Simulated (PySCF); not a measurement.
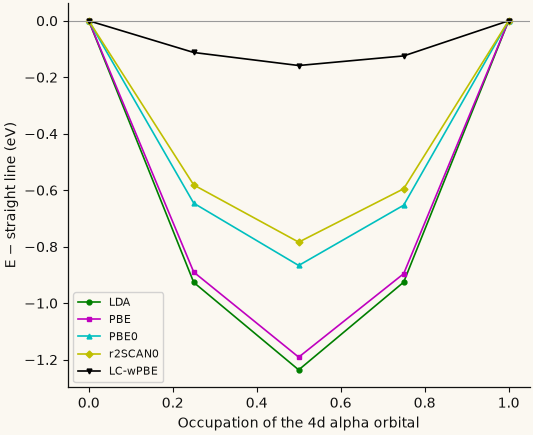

One 4d alpha orbital of Nb²⁺ ([Kr] 4d³) is emptied in steps. The plot gives the energy less the straight line between the integer ends. PySCF, jorge-DZP-DKH, spin-free X2C-1e, unrestricted single determinants, no spin-orbit coupling.

Q: Describe the curvature of each method.

A: LDA: convex (delocalisation error), largest departure −1.2 eV, removal energy 23.51 eV; PBE: convex (delocalisation error), largest departure −1.2 eV, removal energy 23.48 eV; PBE0: convex (delocalisation error), largest departure −0.87 eV, removal energy 23.33 eV; r2SCAN0: convex (delocalisation error), largest departure −0.78 eV, removal energy 23.18 eV; LC-wPBE: convex (delocalisation error), largest departure −0.16 eV, removal energy 23.16 eV. The NIST semi-empirical removal energy is 25.04 eV. The exact energy is a straight line between whole electron numbers.

Time and hardware: 5 timed runs behind this needed 3 to 12 s of wall time each (median 4.5 s), on one thread of various Arm Neoverse processors. The hosts were shared with other jobs.
